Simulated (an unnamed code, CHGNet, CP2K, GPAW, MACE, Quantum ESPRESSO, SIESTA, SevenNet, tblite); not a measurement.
**Running NbH2(331) slab (72 atoms) with CP2K**

How do the settings of CP2K change the result for NbH2(331) slab (72 atoms)? A plane-wave run serves as the yardstick.

Calculated with CP2K 2026.2; the method is named at each step.

## Step 1: Starting point

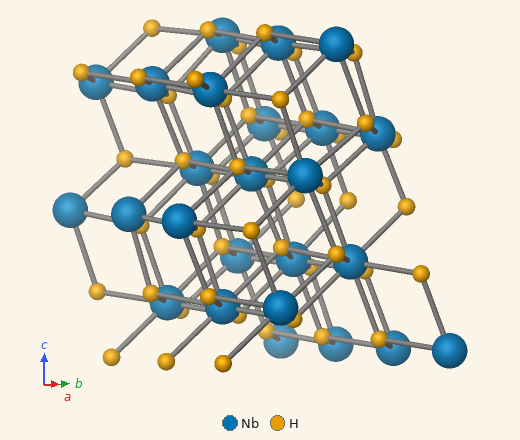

Start, viewed from the side, with the c axis up; niobium blue, hydrogen orange. Some periodic images of atoms are drawn too.

The cell holds 72 atoms: 24 Nb and 48 H. Cell: a = 9.680 Å, b = 7.215 Å, c = 21.851 Å, α = 90.0°, β = 90.0°, γ = 102.9°. It derives from NbH2 (fluorite-type). Fluorite-type NbH2 (a = 4.563 Å), (331) slab of 8 repeat layers, 3 x 1 surface cells, 14 Å of vacuum; atoms within 2.51 Å of the bottom held; not relaxed, displaced by a Gaussian of 0.02 Å. Then every atom was moved at random, 0.05 Å r.m.s. a Cartesian component (hydrogen 0.6 of that). Vacuum lies along c.

The yardstick, on the same geometry:

```
method                 : Kohn-Sham DFT, PBE, SSSP efficiency 1.3.0 pseudopotentials, plane waves (Quantum ESPRESSO 7.5); sssp-pbe-1.3.0-efficiency, cutoffs 45/360 Ry, Γ point
r.m.s. force component : 0.6906 eV/Å
longest force          : 2.902 eV/Å
time                   : 2.8 min on 4 MPI ranks of Arm Neoverse V1, shared host
CPU time               : 11 min
```

## Step 2: PBE, DZVP-UZH, 600/50 Ry, diagonalisation

Method: Kohn-Sham DFT, PBE, GTH-PBE pseudopotentials, Gaussian and plane waves, DZVP-MOLOPT (UZH set), diagonalisation.

input.inp reads:

```
&GLOBAL
  PROJECT cell
  RUN_TYPE ENERGY_FORCE
  PRINT_LEVEL LOW
&END GLOBAL
&FORCE_EVAL
  METHOD QS
  &DFT
    BASIS_SET_FILE_NAME BASIS_MOLOPT_UZH
    POTENTIAL_FILE_NAME POTENTIAL_UZH
    &MGRID
      CUTOFF 600
      REL_CUTOFF 50
      NGRIDS 5
    &END MGRID
    &QS
      EPS_DEFAULT 1.0E-12
    &END QS
    &SCF
      SCF_GUESS ATOMIC
      EPS_SCF 5.0E-06
      MAX_SCF 200
      ADDED_MOS 36
      &DIAGONALIZATION
        ALGORITHM STANDARD
      &END DIAGONALIZATION
      &SMEAR ON
        METHOD FERMI_DIRAC
        ELECTRONIC_TEMPERATURE [K] 580
      &END SMEAR
      &MIXING
        METHOD BROYDEN_MIXING
        ALPHA 0.2
        NBROYDEN 12
        BETA 0.05
      &END MIXING
      &PRINT
        &RESTART OFF
        &END RESTART
      &END PRINT
    &END SCF
    &XC
      &XC_FUNCTIONAL PBE
      &END XC_FUNCTIONAL
    &END XC
    &PRINT
      &MULLIKEN ON
      &END MULLIKEN
      &HIRSHFELD ON
        SHAPE_FUNCTION DENSITY
      &END HIRSHFELD
      &MO ON
        EIGENVALUES T
        OCCUPATION_NUMBERS T
        MO_INDEX_RANGE 169 192
        &EACH
          QS_SCF 0
        &END EACH
        ADD_LAST NUMERIC
      &END MO
    &END PRINT
  &END DFT
  &SUBSYS
    &CELL
      A 9.67958 0.00000 0.00000
      B -1.61326 7.03206 0.00000
      C 0.00000 0.00000 21.85118
    &END CELL
    &TOPOLOGY
      COORD_FILE_NAME structure.xyz
      COORD_FILE_FORMAT XYZ
    &END TOPOLOGY
    &KIND Nb
      BASIS_SET DZVP-MOLOPT-PBE-GTH-q13
      POTENTIAL GTH-PBE-q13
    &END KIND
    &KIND H
      BASIS_SET DZVP-MOLOPT-PBE-GTH-q1
      POTENTIAL GTH-PBE-q1
    &END KIND
  &END SUBSYS
  &PRINT
    &FORCES ON
    &END FORCES
  &END PRINT
&END FORCE_EVAL
```

structure.xyz reads:

```xyz
72

Nb -1.58503 6.94486 7.26421
H 8.09913 1.01923 7.02406
H 6.46659 5.85018 7.51549
Nb 8.05594 2.54160 8.33251
H 6.44654 3.61617 8.01283
H 6.45109 1.39136 8.57593
Nb 6.47403 5.09121 9.36279
H 8.08260 6.20460 9.10233
H 8.09925 3.98401 9.59551
Nb 6.53851 0.58837 10.38171
H 8.11930 1.74479 10.18199
H 6.44604 6.56844 10.65857
Nb 8.01168 3.20289 11.47362
H 6.48863 4.35756 11.19327
H 6.45341 2.15378 11.65957
Nb 6.36665 5.85672 12.39858
H -1.51790 6.88052 12.24715
H 8.05007 4.76710 12.70690
Nb 6.51815 1.40578 13.50578
H 8.11172 2.51199 13.29338
H 8.02732 0.31961 13.79399
Nb 8.08416 3.98943 14.59178
H 6.47943 5.17482 14.33962
H 6.44326 2.86592 14.83608
Nb 4.85589 6.95105 7.24563
H 4.84605 1.01444 6.99369
H 3.21640 5.84294 7.49474
Nb 4.83624 2.49258 8.28247
H 3.22264 3.63438 8.03424
H 3.20873 1.36640 8.57768
Nb 3.23322 5.07680 9.34378
H 4.83974 6.20586 9.10298
H 4.85455 4.02916 9.67221
Nb 3.25390 0.75981 10.46453
H 4.86762 1.81153 10.14354
H 3.21874 6.51162 10.72696
Nb 4.86807 3.23524 11.43756
H 3.24852 4.37261 11.26625
H 3.16769 2.22797 11.72578
Nb 3.26928 5.81875 12.45932
H 4.80525 6.96842 12.21612
H 4.77904 4.72794 12.72132
Nb 3.29186 1.35972 13.56587
H 4.83674 2.51192 13.23548
H 4.85497 0.28824 13.76581
Nb 4.78038 3.97318 14.54349
H 3.24327 5.07307 14.27472
H 3.23993 2.84721 14.82865
Nb 1.60647 6.92482 7.26683
H 1.63732 1.04377 7.01707
H 0.00470 5.83963 7.55199
Nb 1.62899 2.50911 8.30279
H -0.00752 3.59760 8.07357
H 0.03207 1.40740 8.54316
Nb -0.02705 5.10042 9.34728
H 1.64245 6.24187 9.10692
[... 12 atom lines left out ...]
H 1.59294 0.28156 13.80579
Nb 1.66523 3.93423 14.65209
H 0.06326 5.07300 14.35338
H 0.01299 2.84201 14.79587
```

On the command line:

```
$ OMP_NUM_THREADS=1 mpirun -np 4 cp2k.psmp -i input.inp > output.txt
```

Numbers of over 12 decimals in the logs are rounded to 6 here.

The program printed:

```text
CP2K| version string:                                       CP2K version 2026.2
 CP2K| Input file name                                                 input.inp
 GLOBAL| Basis set file name                                    BASIS_MOLOPT_UZH
 GLOBAL| Potential file name                                       POTENTIAL_UZH
 GLOBAL| Run type                                                   ENERGY_FORCE
 GLOBAL| Total number of message passing processes                             4
 GLOBAL| Number of threads for this process                                    1
 TOTAL NUMBERS AND MAXIMUM NUMBERS
  Total number of            - Atomic kinds:                                   2
                             - Atoms:                                         72
                             - Shell sets:                                    72
                             - Shells:                                       336
                             - Primitive Cartesian functions:                384
                             - Cartesian basis functions:                    984
                             - Spherical basis functions:                    864
  Maximum angular momentum of- Orbital basis functions:                        3
                             - Local part of the GTH pseudopotential:          2
                             - Non-local part of the GTH pseudopotential:      4
 SCF PARAMETERS         Density guess:                                    ATOMIC
                        max_scf:                                             200
                        eps_scf:                                        5.00E-06
                        added MOs                                        36    0
                        Mixing method:                            BROYDEN_MIXING
                                                charge density mixing in g-space
                        Smear method:                                FERMI_DIRAC
                        Electronic temperature [K]:                        580.0
                        Electronic temperature [a.u.]:                  1.84E-03
                        Accuracy threshold:                             1.00E-10
 Extrapolation method: initial_guess
 Number of electrons:                                                        360
 Number of occupied orbitals:                                                180
 Number of molecular orbitals:                                               216
 Number of orbital functions:                                                864
 Number of independent orbital functions:                                    864
 SCF WAVEFUNCTION OPTIMIZATION
  Step     Update method    Convergence         Total energy    Change
     1 NoMix/Diag. 0.20E+00     0.83793598     -1392.7516361195 -1.39E+03
     2 Broy./Diag. 0.20E+00     1.29380644     -1409.5152992217 -1.68E+01
     3 Broy./Diag. 0.20E+00     1.42419872     -1401.6533102826  7.86E+00
     4 Broy./Diag. 0.20E+00     1.06999061     -1395.2637001003  6.39E+00
[...]
32 Broy./Diag. 0.20E+00     0.00000501     -1386.8853502964  2.07E-05
    33 Broy./Diag. 0.20E+00     0.00000418     -1386.8853472963  3.00E-06
  *** SCF run converged in    33 steps ***
  Electronic density on regular grids:       -359.9999999999        0.0000000001
  Core density on regular grids:              359.9999999997       -0.0000000003
  Total charge density on r-space grids:       -0.0000000001
  Total charge density g-space grids:          -0.0000000001
  Overlap energy of the core charge distribution:               2.6818e-10
  Self energy of the core charge distribution:              -2544.400492
  Core Hamiltonian energy:                                    585.959638
  Hartree energy:                                             752.726640
  Exchange-correlation energy:                               -181.162655
  Electronic entropic energy:                                  -0.00847685
  Fermi energy:                                                 0.099254
  Total energy:                                             -1386.885347
  Total energy (extrapolated to T->0):                      -1386.881109
 MO| EIGENVALUES AND OCCUPATION NUMBERS
 MO|
 MO|  Index      Eigenvalue [a.u.]        Eigenvalue [eV]             Occupation
 MO|    169               0.069103               1.880395               2.000000
 MO|    170               0.071005               1.932141               2.000000
 MO|    171               0.071973               1.958472               1.999999
[...]
MO|    191               0.122277               3.327318               0.000007
 MO|    192               0.123514               3.360992               0.000004
 MO| Sum:                                                             360.000000
 MO| E(Fermi):            0.099254 a.u.          2.700837 eV
 !-----------------------------------------------------------------------------!
                     Mulliken Population Analysis
 #  Atom  Element  Kind  Atomic population                           Net charge
       1     Nb       1         12.619419                              0.380581
       2     H        2          1.202075                             -0.202075
       3     H        2          1.169109                             -0.169109
[...]
71     H        2          1.170919                             -0.170919
      72     H        2          1.198643                             -0.198643
 # Total charge                            360.000000                  0.000000
 !-----------------------------------------------------------------------------!
 !-----------------------------------------------------------------------------!
                           Hirshfeld Charges
  #Atom  Element  Kind  Ref Charge     Population                    Net charge
      1       Nb     1      13.000         12.640                         0.360
      2       H      2       1.000          1.182                        -0.182
      3       H      2       1.000          1.168                        -0.168
[...]
71       H      2       1.000          1.168                        -0.168
     72       H      2       1.000          1.184                        -0.184
  Total Charge                                                            0.001
 !-----------------------------------------------------------------------------!
 ENERGY| Total FORCE_EVAL ( QS ) energy [hartree]          -1386.885368
 FORCES| Atomic forces [hartree/bohr]
 FORCES|   Atom     x               y               z               |f|
 FORCES|      1 -5.18182936E-03  2.38216535E-02  4.37723220E-02   5.01032803E-02
 FORCES|      2 -5.31531731E-04  1.82851908E-03 -1.33691387E-02   1.35040690E-02
 FORCES|      3  7.26249589E-04 -4.80474683E-03 -7.88261650E-03   9.26005796E-03
[...]
FORCES|     71 -3.25152249E-03  3.93578691E-03  7.31419571E-03   8.91965672E-03
 FORCES|     72 -1.72134740E-03  3.05249309E-03  1.74311377E-02   1.77799131E-02
 FORCES| Sum     5.00910986E-06 -7.12980444E-08 -7.74082914E-07
 FORCES| Total atomic force                                       5.06906987E-06
```

Hardware: 4 MPI ranks of Arm Neoverse V1, shared host.

Banners, paths, timers and routine set-up lines are dropped from the logs unmarked, and long logs keep their key lines alone; longer cuts are marked.

Numbers from this run, and their distance from the reference:

```yaml
r_m_s_force_component: 0.6829 eV/Å
r_m_s_difference_of_force_components: 26.7 meV/Å
longest_difference_of_force_vectors: 119 meV/Å
force_difference_over_r_m_s_force: 3.866 %
slope_of_forces_against_the_reference_s: 0.9882
correlation_of_force_components: 0.9993
```

Length of the force difference by element (eV/Å):

| element | atoms | mean | most |
| --- | --- | --- | --- |
| H | 48 | 0.016 | 0.030 |
| Nb | 24 | 0.071 | 0.12 |

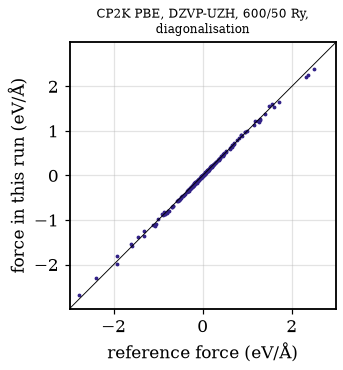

Force components against those of the reference; the line marks equality.

The surroundings of Nb1, whose charge lies farthest from its element's mean, nearest first, numbered as they follow in the input and with coordinates relative to it.

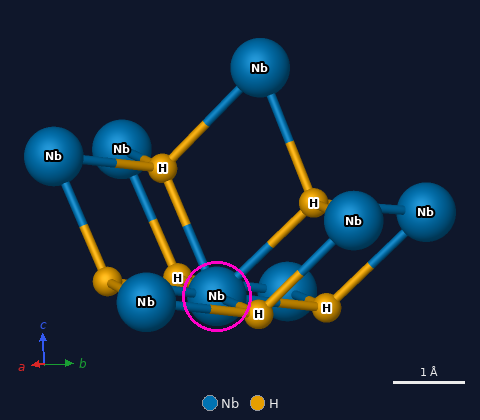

The atoms of the table, within 3.3 Å (arrows a, b, c point along x, y, z); some may hide others; the central atom is ringed.

```csv
atom,x,y,z,distance (Å),bonds,Hirshfeld charge (e),Fx,Fy,Fz (eV/Å)
Nb1,0.00,0.00,0.00,0.00,6,0.36,-0.27,1.22,2.25
H51,1.59,-1.11,0.29,1.96,3,-0.17,0.02,-0.24,-0.58
H54,0.00,1.49,1.28,1.97,4,-0.15,-0.23,-0.22,-0.26
H2,-1.61,1.11,-0.24,1.97,3,-0.18,-0.03,0.09,-0.69
H3,-1.63,-1.09,0.25,1.98,3,-0.17,0.04,-0.25,-0.41
H8,-0.01,-0.74,1.84,1.98,4,-0.15,-0.02,0.31,-0.20
H50,1.61,1.13,-0.25,1.98,3,-0.18,0.00,-0.10,-0.80
Nb55,1.56,-1.84,2.08,3.19,8,0.31,0.56,-0.17,-0.02
Nb49,3.19,-0.02,0.00,3.19,6,0.35,-0.14,1.25,2.22
Nb52,1.60,2.60,1.04,3.22,7,0.33,0.14,-1.10,1.54
Nb7,-1.62,-1.85,2.10,3.24,8,0.29,-0.33,-0.16,-0.79
Nb25,-3.24,0.01,-0.02,3.24,6,0.36,-0.10,1.13,2.38
Nb4,-1.65,2.63,1.07,3.28,7,0.33,0.31,-1.59,1.19
Nb58,0.02,0.78,3.22,3.31,8,0.29,-0.23,-0.12,-1.13
```

Forces lie 3.9 % from the reference's.

The difference per atom is largest on Nb (0.071 eV/Å on average, against 0.016 on H).

## Step 3: PBE, TZVP-UZH, 600/50 Ry, diagonalisation

Method: Kohn-Sham DFT, PBE, GTH-PBE pseudopotentials, Gaussian and plane waves, TZVP-MOLOPT (UZH set), diagonalisation.

Changes to input.inp since step 2:

```diff
@@ -68,8 +68,32 @@
     &END CELL
-    &TOPOLOGY
-      COORD_FILE_NAME structure.xyz
-      COORD_FILE_FORMAT XYZ
-    &END TOPOLOGY
+    &COORD
+      SCALED
+      Nb 0.00085 0.98760 0.33244
+      H 0.86088 0.14494 0.32145
+      H 0.80672 0.83193 0.34394
+      Nb 0.89250 0.36143 0.38133
+      H 0.75170 0.51424 0.36670
+      H 0.69944 0.19786 0.39247
+      Nb 0.78950 0.72400 0.42848
+      H 0.98207 0.88233 0.41656
+      H 0.93116 0.56655 0.43913
+      Nb 0.68944 0.08367 0.47511
+      H 0.88016 0.24812 0.46597
+      H 0.82162 0.93407 0.48778
+      Nb 0.90360 0.45547 0.52508
+      H 0.77362 0.61967 0.51225
+      H 0.71775 0.30628 0.53359
+      Nb 0.79655 0.83286 0.56741
+      H 0.00626 0.97845 0.56048
+      H 0.94464 0.67791 0.58152
+      Nb 0.70671 0.19991 0.61808
+      H 0.89756 0.35722 0.60836
+[... 48 atom lines left out ...]
+      H 0.17124 0.04004 0.63181
+      Nb 0.26528 0.55947 0.67054
+      H 0.12677 0.72141 0.65687
+      H 0.06870 0.40415 0.67712
+    &END COORD
     &KIND Nb
-      BASIS_SET DZVP-MOLOPT-PBE-GTH-q13
+      BASIS_SET TZVP-MOLOPT-PBE-GTH-q13
       POTENTIAL GTH-PBE-q13
@@ -77,3 +101,3 @@
     &KIND H
-      BASIS_SET DZVP-MOLOPT-PBE-GTH-q1
+      BASIS_SET TZVP-MOLOPT-PBE-GTH-q1
       POTENTIAL GTH-PBE-q1
```

The program printed:

```text
CP2K| version string:                                       CP2K version 2026.2
 CP2K| Input file name                                                 input.inp
 GLOBAL| Basis set file name                                    BASIS_MOLOPT_UZH
 GLOBAL| Potential file name                                       POTENTIAL_UZH
 GLOBAL| Run type                                                   ENERGY_FORCE
 GLOBAL| Total number of message passing processes                             4
 GLOBAL| Number of threads for this process                                    1
 TOTAL NUMBERS AND MAXIMUM NUMBERS
  Total number of            - Atomic kinds:                                   2
                             - Atoms:                                         72
[... lines left out ...]
                        Smear method:                                FERMI_DIRAC
[... lines left out ...]
 Number of electrons:                                                        360
[... lines left out ...]
  Step     Update method    Convergence         Total energy    Change
[... lines left out ...]
  *** SCF run converged in    35 steps ***
[... lines left out ...]
  Fermi energy:                                                 0.098676
  Total energy:                                             -1386.917506
  Total energy (extrapolated to T->0):                      -1386.913194
[... lines left out ...]
 MO| E(Fermi):            0.098676 a.u.          2.685114 eV
[... lines left out ...]
       2     H        2          1.194628                             -0.194628
       3     H        2          1.161876                             -0.161876
[...]
71     H        2          1.164191                             -0.164191
      72     H        2          1.194616                             -0.194616
 # Total charge                            360.000000                  0.000000
 !-----------------------------------------------------------------------------!
 !-----------------------------------------------------------------------------!
                           Hirshfeld Charges
  #Atom  Element  Kind  Ref Charge     Population                    Net charge
      1       Nb     1      13.000         12.638                         0.362
      2       H      2       1.000          1.184                        -0.184
      3       H      2       1.000          1.169                        -0.169
[...]
71       H      2       1.000          1.170                        -0.170
     72       H      2       1.000          1.186                        -0.186
  Total Charge                                                            0.001
 !-----------------------------------------------------------------------------!
 ENERGY| Total FORCE_EVAL ( QS ) energy [hartree]          -1386.917531
 FORCES| Atomic forces [hartree/bohr]
 FORCES|   Atom     x               y               z               |f|
 FORCES|      1 -5.15829451E-03  2.39259712E-02  4.42273666E-02   5.05481954E-02
 FORCES|      2 -5.37319796E-04  1.82255138E-03 -1.33057517E-02   1.34407379E-02
 FORCES|      3  7.36583053E-04 -4.71842141E-03 -7.88263373E-03   9.21639679E-03
[...]
FORCES|     71 -3.28292484E-03  3.86040758E-03  7.27701170E-03   8.86765140E-03
 FORCES|     72 -1.73438212E-03  3.03812943E-03  1.73593292E-02   1.77083207E-02
 FORCES| Sum     5.02123256E-06 -3.57570436E-07 -1.06394520E-06
 FORCES| Total atomic force                                       5.14515426E-06
```

Against the reference:

| Item | Value |
| --- | --- |
| r.m.s. force component | 0.6852 eV/Å |
| r.m.s. difference of force components | 23.38 meV/Å |
| longest difference of force vectors | 98.01 meV/Å |
| force difference over r.m.s. force | 3.385 % |
| slope of forces against the reference's | 0.9917 |
| correlation of force components | 0.9994 |

Against the first run (3.9 %), the force difference from the reference is 3.4 %, with 1128 basis functions against 864: the larger basis brings the forces nearer.

The difference per atom is largest on Nb (0.064 eV/Å on average, against 0.013 on H).

(Continued in part 2 of 3.)

[Also dropped from logs without a mark: logging warnings of Python, and SIESTA's first energy breakdown and zero terms.]

[Logs are printed without paths, hosts, clocks, repeated set-up lines and the standing remarks that a program may print on its own settings, such as how far it seeks lower states.]

[Hosts, paths, dates, database ids (printed as entryN), source tags and the programs' standing remarks are cut or masked in the printed files.]
